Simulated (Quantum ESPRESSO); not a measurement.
# Near-edge structure at the B K edge of BAs (F-43m), part 3 of 3

Aim: the near-edge shape at the B K edge of BAs (F-43m), and what the core hole does to it.

Quantum ESPRESSO 7.5; X-ray absorption near-edge structure, plane-wave PAW PBE, one-electron final states by a Lanczos continued fraction.

So far. Step 2 (The field without a hole): The mesh shows a gap of 1.17 eV, so the hole is first treated in a charged cell, without the excited electron. Step 3 (Spectrum without a core hole, B atom 2): Main maxima below 24 eV (height): 2.8 eV (1.24), 4.8 eV (1.46), 6.2 eV (1.56), 8.1 eV (1.44), 9.2 eV (1.52), 11.0 eV (1.81) and 15.4 eV (1.33). A K edge sees empty p states on the absorber.

### Step 8. Spectrum with FCH, B atom 2

The Lanczos recursion gives the spectrum without computing empty bands; each polarisation needs a run of its own on the full k mesh. xe0 is set between filled and empty states, and states below it are cut. The file of filecore holds the core orbital, taken from the hole-free data set.

Contents of xspectra.in:

```
&input_xspectra
   calculation='xanes_dipole', edge='K'
   prefix='x', outdir='tmp', xiabs=2, xe0=9.1581
   xonly_plot=.false., x_save_file='xanes.sav'
   xniter=3000, xcheck_conv=20, xerror=0.005
   xcoordcrys=.false., xepsilon(1)=1, xepsilon(2)=0, xepsilon(3)=0
/
&plot
   xnepoint=413, xemin=-10, xemax=45, terminator=.true., cut_occ_states=.true.
   xgamma=0.4
/
&pseudos
   filecore='../B.wfc'
/
&cut_occ
   cut_desmooth=0.1, cut_stepl=0.05, cut_stepu=0.05, cut_ierror=1e-5
/
5 4 5 0 0 0
```

xspectra_1.in, as its differences from xspectra.in of step 8:

```diff
@@ -5,3 +5,3 @@
    xniter=3000, xcheck_conv=20, xerror=0.005
-   xcoordcrys=.false., xepsilon(1)=1, xepsilon(2)=0, xepsilon(3)=0
+   xcoordcrys=.false., xepsilon(1)=0, xepsilon(2)=0, xepsilon(3)=1
 /
```

On the command line:

```bash
> OMP_NUM_THREADS=1 mpirun --oversubscribe --bind-to none -np 4 xspectra.x -nk 4 -in xspectra.in > xspectra.out
```

The log of the run:

```text
     [... banner and references ...]
Reading input_file

     calculation: xanes_dipole

     xepsilon  [cartesian coordinates]:   1.000000   0.000000   0.000000

     xonly_plot: FALSE
        => complete calculation: Lanczos + spectrum plot

     filecore (core-wavefunction file): ../B.wfc

     main plot parameters:
        cut_occ_states: TRUE
        gamma_mode:  constant
        -> using xgamma [eV]:  0.40
        xemin [eV]: -10.00
        xemax [eV]:  45.00
        xnepoint:  413
        xe0 [eV]:   9.158100 (energy zero read in input file)

     WARNING: variable ef_r is obsolete

                      Reading SCF save directory: x.save

     tmp/x.save/

     Exchange-correlation= PBE
                           (   1   4   3   4   0   0   0)

     G-vector sticks info

     negative rho (up, down):  5.167E-03 0.000E+00

                           Getting the Fermi energy

     From SCF save directory:
        ehomo [eV]:    8.4743 (highest occupied level)
        elumo [eV]:    9.8420 (lowest occupied level)
        ef    [eV]:    8.4743

     -> ef (in eV) will be written in x_save_file

                           Energy zero of the spectrum

     -> ef will NOT be used as energy zero of the spectrum
       (because xe0 read in input file)

     G-vector sticks info

     bravais-lattice index     =            0
     lattice parameter (alat)  =      11.0560  a.u.
     unit-cell volume          =    1103.4524 (a.u.)^3
     number of atoms/cell      =           12
     number of atomic types    =            3
     number of electrons       =        48.00
     number of Kohn-Sham states=           28
     kinetic-energy cutoff     =      56.0000  Ry
     charge density cutoff     =     360.0000  Ry
     Exchange-correlation= PBE
                           (   1   4   3   4   0   0   0)

     celldm(1)=  11.056043  celldm(2)=   0.000000  celldm(3)=   0.000000
     celldm(4)=   0.000000  celldm(5)=   0.000000  celldm(6)=   0.000000

     crystal axes: (cart. coord. in units of alat)
               a(1) = (  -0.408248  -0.408248  -0.816497 )
               a(2) = (  -0.408248  -0.408248   0.816497 )
               a(3) = (  -0.408248   0.816497   0.408248 )

     reciprocal axes: (cart. coord. in units 2 pi/alat)
               b(1) = ( -1.020621 -0.204124 -0.612372 )
               b(2) = ( -0.612372 -0.612372  0.612372 )
               b(3) = ( -0.816497  0.816497  0.000000 )

     PseudoPot. #1 for As:     Pseudo is Projector augmented-wave + core cor, Zval =  5.0

     ../pp/B.pbe-n-kjpaw-1sch.UPF
     Pseudo is Projector augmented-wave + core cor, Zval =  4.0
     Shape of augmentation charge: PSQ
     Using radial grid of 1059 points,  4 beta functions with:
                l(1) =   0
                l(2) =   0
                l(3) =   1
                l(4) =   1
     Q(r) pseudized with 0 coefficients

     ../pp/B.pbe-n-kjpaw.UPF
     Pseudo is Projector augmented-wave + core cor, Zval =  3.0
     Shape of augmentation charge: PSQ
     Using radial grid of 1059 points,  4 beta functions with:
                l(1) =   0
                l(2) =   0
                l(3) =   1
                l(4) =   1
     Q(r) pseudized with 0 coefficients

     atomic species   valence    mass     pseudopotential
     As                5.00     1.00000     As( 1.00)
     B0                4.00     1.00000     B ( 1.00)
     B                 3.00     1.00000     B ( 1.00)

      2 Sym. Ops. (no inversion) found

   Cartesian axes

     site n.     atom                  positions (alat units)
         1        As     tau(   1) = (  -0.6123724  -0.6123724  -0.2041241  )
         2        As     tau(   2) = (  -0.6123724  -0.2041241   0.2041241  )
         3        As     tau(   3) = (  -0.2041241  -0.2041241  -0.2041241  )
         4        As     tau(   4) = (  -0.6123724   0.2041241   0.6123724  )
         5        As     tau(   5) = (  -0.2041241   0.2041241   0.2041241  )
         6        As     tau(   6) = (  -0.6123724   0.2041241  -0.2041241  )
[...]
9        B      tau(   9) = (  -0.4082483  -0.4082483   0.0000000  )
        10        B      tau(  10) = (  -0.4082483   0.4082483   0.0000000  )
        11        B      tau(  11) = (  -0.4082483  -0.0000000   0.4082483  )
        12        B      tau(  12) = (  -0.8164966   0.0000000   0.0000000  )

     number of k points=   100

     Number of k-points >= 100: set verbosity='high' to print them.

     Dense  grid:   127337 G-vectors     FFT dimensions: (  72,  72,  72)

     Smooth grid:    62415 G-vectors     FFT dimensions: (  54,  54,  54)

     The potential is recalculated from file :
     tmp/x.save/charge-density

     negative rho (up, down):  5.167E-03 0.000E+00
     Starting wfcs are   48 atomic wfcs
     Checking if some PAW data can be deallocated...

               Reading core wavefunction file for the absorbing atom

     ../B.wfc successfully read

                              Attributing the PAW radii
                     for the absorbing atom [units: Bohr radius]

        PAW proj 1: r_paw(l= 0)= 1.80  (1.5*r_cut)
        PAW proj 2: r_paw(l= 0)= 1.80  (1.5*r_cut)
        PAW proj 3: r_paw(l= 1)= 2.10  (1.5*r_cut)
        PAW proj 4: r_paw(l= 1)= 2.10  (1.5*r_cut)

        NB: The calculation will not necessary use all these r_paw values.
            - For a edge in the electric-dipole approximation,
              only the r_paw(l=1) values are used.
            - For a K edge in the electric-quadrupole approximation,
              only the r_paw(l=2) values are used.

            - For a L2 or L3 edge in the electric-quadrupole approximation,

              all projectors (s, p and d) are used.

                          Starting XANES calculation
                     in the electric dipole approximation

     Method of calculation based on the Lanczos recursion algorithm
        - STEP 1: Construction of a kpoint-dependent Lanczos basis,
          in which the Hamiltonian is tridiagonal (each 'iter'
          corresponds to the calculation of one more Lanczos vector)
        - STEP 2: Calculation of the cross-section as a continued fraction
          averaged over the k-points.

     ... Begin STEP 1 ...

        Radial transition matrix element(s) used in the calculation of the
        initial vector of the Lanczos basis (|tilde{phi}_abs> normalized)
        | For PAW proj. (l=1) #1: radial matrix element =   0.293845546
        | For PAW proj. (l=1) #2: radial matrix element =   0.367512525

NB: the    25 k-point are not all listed below because npool=  4
        |-------------------------------------------------------------
        ! k-point #     1:  (-0.0000,  0.0000,  0.0000),  0.0200,   1
        |-------------------------------------------------------------
 okvan= T
        |   Norm of the initial Lanczos vector: 0.20704488E+00
        |   Estimated error at iter     20:   1.00508520
        |   Estimated error at iter     40:   0.32747806
        |   Estimated error at iter     60:   0.12636046
        |   Estimated error at iter     80:   0.27201520
        |   Estimated error at iter    100:   0.15454159
[...]
!   => CONVERGED at iter    360 with error=  0.00380571
        |-------------------------------------------------------------
        ! k-point #     2:  (-0.1633,  0.1633,  0.0000),  0.0200,   1
        |-------------------------------------------------------------
 okvan= T
        |   Norm of the initial Lanczos vector: 0.20704787E+00
[...]
!   => CONVERGED at iter    400 with error=  0.00269434
        |-------------------------------------------------------------
     [... 22 further k-points ...]
        ! k-point #    25:  (-0.8573,  0.6124, -0.1225),  0.0200,   1
        |-------------------------------------------------------------
 okvan= T
        |   Norm of the initial Lanczos vector: 0.20704650E+00
[...]
|   Estimated error at iter    400:   0.01428885
        |   Estimated error at iter    420:   0.00838794
        |   Estimated error at iter    440:   0.00862214
        !   => CONVERGED at iter    460 with error=  0.00359357

     Results of STEP 1 successfully written in x_save_file
     x_save_file name:
     ->  xanes.sav
     x_save_file version:  2

     ... End STEP 1 ...

     ... Begin STEP 2 ...

     The spectrum is calculated using the following parameters:
        xe0 [eV]:    9.1581
        the occupied states are elimintate from the spectrum
        xemin [eV]: -10.00
        xemax [eV]:  45.00
        xnepoint:  413
        constant broadening parameter [eV]:    0.400
        Core level energy [eV]:  -188.0
         (from electron binding energy of neutral atoms in X-ray data booklet)

     Cross-section successfully written in xanes.dat

     ... End STEP 2 ...

                                END JOB XSpectra
```

Run time: 97 s. Hardware: 4 MPI ranks of Intel Xeon 6975P-C (Granite Rapids), shared host; peak memory 0.14 GiB; 6.4 min of CPU time.

The B K spectrum, B atom 2, full core hole (charged cell) (energy from the lowest empty level; intensity scaled to a mean of 1 over the first 20 eV; the points at xe0, where the cut of filled states can leave a spike, are interpolated):

```
E (eV)  intensity
  -2.0       0.09
  -0.5       0.28
   1.0       1.72
   2.5       1.78
   4.0       1.74
   5.5       1.35
   7.0       1.21
   8.5       0.92
  10.0       1.19
  11.5       0.53
  13.0       0.65
  14.5       0.83
  16.0       0.41
  17.5       0.37
  19.0       0.43
  20.5       0.71
  22.0       0.80
  23.5       0.71
  25.0       0.69
  26.5       0.69
  28.0       0.61
  29.5       0.57
  31.0       0.63
```

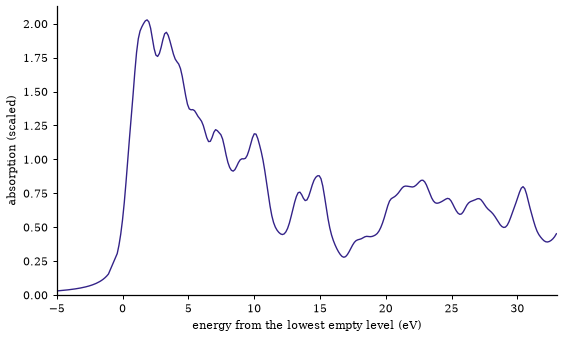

The B K edge, B atom 2, full core hole (charged cell): main maxima at 1.9, 3.3 and 7.1 eV.

Main maxima below 24 eV (height): 1.9 eV (2.03), 3.3 eV (1.94), 7.1 eV (1.22), 10.0 eV (1.19), 14.9 eV (0.88) and 22.8 eV (0.85). 

The hole costs E(hole) − E(ground) = 184.97 eV, and the lowest empty level of the hole cell lies at 9.84 eV, which puts the zero at 194.81 eV. One term is added: -5.59 eV, since the hole is spin-paired here and a spin-polarised one costs that much less in the free atom (computed apart). The photon energy is then 189.22 eV. The functional and the charged cell's background leave an error of a few eV in such absolute values.

### Step 9. Another broadening

The final state's lifetime shortens with energy, so measured features broaden above the edge; the saved Lanczos coefficients are redrawn with a width that grows.

Contents of xspectra_plot.in:

```
&input_xspectra
   calculation='xanes_dipole', edge='K'
   prefix='x', outdir='tmp', xiabs=2, xe0=9.1581
   xonly_plot=.true., x_save_file='xanes.sav'
   xniter=3000, xcheck_conv=20, xerror=0.005
   xcoordcrys=.false., xepsilon(1)=1, xepsilon(2)=0, xepsilon(3)=0
/
&plot
   xnepoint=413, xemin=-10, xemax=45, terminator=.true., cut_occ_states=.true.
   gamma_mode='variable', gamma_energy(1)=4, gamma_energy(2)=25, gamma_value(1)=0.3, gamma_value(2)=2.5
/
&pseudos
   filecore='../B.wfc'
/
&cut_occ
   cut_desmooth=0.1, cut_stepl=0.05, cut_stepu=0.05, cut_ierror=1e-5
/
5 4 5 0 0 0
```

On the command line:

```bash
> OMP_NUM_THREADS=1 xspectra.x -in xspectra_plot.in > xspectra_plot.out
```

The log of the run:

```text
     [... banner and references ...]
Reading input_file
     -------------------------------------------------------------------------

     calculation: xanes_dipole

     xonly_plot: TRUE
        => only the spectrum plot

     main plot parameters:
        cut_occ_states: TRUE
        gamma_mode:  variable
        -> first, constant up to point ( 4.00, 0.30) [eV]
        -> then, linear up to point (25.00, 2.50) [eV]
        -> finally, constant up to xemax
        xemin [eV]: -10.00
        xemax [eV]:  45.00
        xnepoint:  413
[...]
xemin [eV]: -10.00
        xemax [eV]:  45.00
        xnepoint:  413
        energy-dependent broadening parameter:
         -> first, constant up to point ( 4.00, 0.30) [eV]
         -> then, linear up to point (25.00, 2.50) [eV]
         -> finally, constant up to xemax
        Core level energy [eV]:  -188.0
         (from electron binding energy of neutral atoms in X-ray data booklet)

     Cross-section successfully written in xanes.dat

     -------------------------------------------------------------------------
                                END JOB XSpectra
     -------------------------------------------------------------------------
[key lines of the parts left out:]
Fermi level [eV]:   8.4743
```

Elapsed: 3.4 s, on 1 MPI rank; peak memory 0.05 GiB.

With a Lorentzian half width 0.3 eV up to 4 eV, rising linearly to 2.5 eV at 25 eV (counted from xe0, 0.7 eV below the zero used here), the maxima are 1.9 eV (2.07), 3.3 eV (1.97), 14.0 eV (0.67) and 22.4 eV (0.65).

### Step 10. What the core hole does

Both curves are counted from their own zero, so only the shift of weight within the empty states shows.

```
E (eV)  no hole   FCH
  -2.0     0.04  0.09
  -1.0     0.07  0.17
   0.0     0.15  0.56
   1.0     0.39  1.72
   2.0     1.00  2.01
   3.0     1.06  1.85
   4.0     1.22  1.74
   5.0     1.34  1.39
   6.0     1.53  1.28
   7.0     1.28  1.21
   8.0     1.43  0.98
   9.0     1.49  1.00
  10.0     1.32  1.19
  11.0     1.81  0.79
  12.0     0.80  0.45
  13.0     0.77  0.65
  14.0     0.90  0.70
  15.0     1.11  0.87
  16.0     0.86  0.41
  17.0     0.44  0.29
  18.0     0.40  0.41
  19.0     0.59  0.43
  20.0     0.49  0.61
  21.0     0.68  0.76
  22.0     0.77  0.80
  23.0     1.02  0.83
  24.0     0.89  0.68
  25.0     0.92  0.69
  26.0     0.77  0.63
  27.0     0.92  0.71
  28.0     0.79  0.61
  29.0     0.75  0.50
  30.0     0.89  0.71
  31.0     0.79  0.63
  32.0     0.70  0.40
```

With each curve scaled to its own mean, the area from −2 to 6 eV with the hole is 10.2 against 6.0, and the centre of weight from −1 to 20 eV moves by -2.0 eV: the hole pulls the absorber's empty states down.

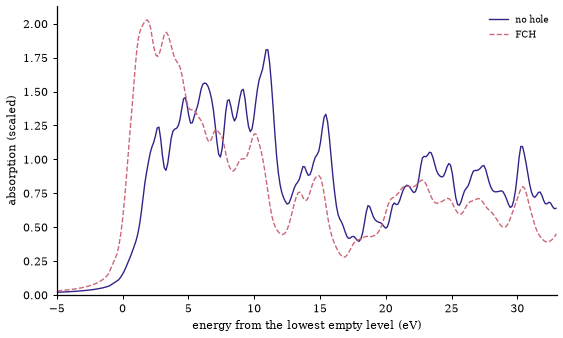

The B K edge with and without the core hole, each from its own zero; the highest intensity below 16 eV lies at 1.9 eV with the hole.

### Step 11. What came out

* absorber and edge: B K, atom 2 of the ground-state input (counted from 1)
* surroundings: 4 As at 2.07 Å (tetrahedral, site symmetry -43m)
* highest intensity below 16 eV: 1.9 eV above the zero, height 2.03
* photon energy of the zero, with the added terms: 189.2 eV (raw 194.8 eV; uncertain by a few eV)

In words: The B K edge of atom 2, with 4 As at 2.07 Å (tetrahedral, site symmetry -43m), has its highest intensity of the first 16 eV at 1.9 eV above the zero, near 191 eV in photon energy (uncertain by a few eV), 2.0 times the mean level of the first 20 eV (Lorentzian half width 0.4 eV). With each curve scaled to its own mean, the area from −2 to 6 eV with the hole is 10.2 against 6.0, and the centre of weight from −1 to 20 eV moves by -2.0 eV: the hole pulls the absorber's empty states down. The gap reads 1.17 to 1.41 eV on different meshes, so it is partly a figure of the sampling, and the zero with it. The holes are only 5.9 Å apart, so the shape is probably not converged with cell size; no larger cell was run here. The structure is a published determination, not relaxed.

[Banner, clock and machine lines of the logs are left out without a mark of their own.]

[Logs are printed without paths, hosts, clocks, repeated set-up lines and the standing remarks that a program may print on its own settings, such as how far it seeks lower states.]

[Hosts, paths, dates, database ids (printed as entryN), source tags and the programs' standing remarks are cut or masked in the printed files.]

[Lists of maxima count a maximum above −3 eV only where it reaches 4 % of the highest in the window and stands out from its surroundings by 2 % of it (1.5 % where it reaches 55 %); shoulders and weaker maxima are passed over, and of the rest the first, up to two pre-edge ones and the few strongest are named.]
